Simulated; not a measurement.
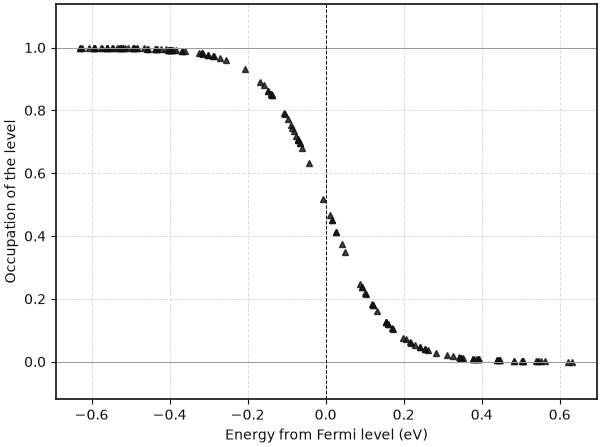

Occupations of the one-electron levels of the k mesh against their energy, from a run on Re, space group P6_3/mmc, 2 atoms in the cell, with the program.

### Which smearing scheme was used (Fermi-Dirac, Gaussian, Methfessel-Paxton or cold), and about what width?

Fermi-Dirac smearing with a width of 0.08 eV. The occupations stay between 0 and 1 and have long exponential tails; the slope at the Fermi level is 1/(4 × width).

The run behind this (2 atoms in its input) took 35 s (wall time) on one thread (processor not recorded). The program was a development build.
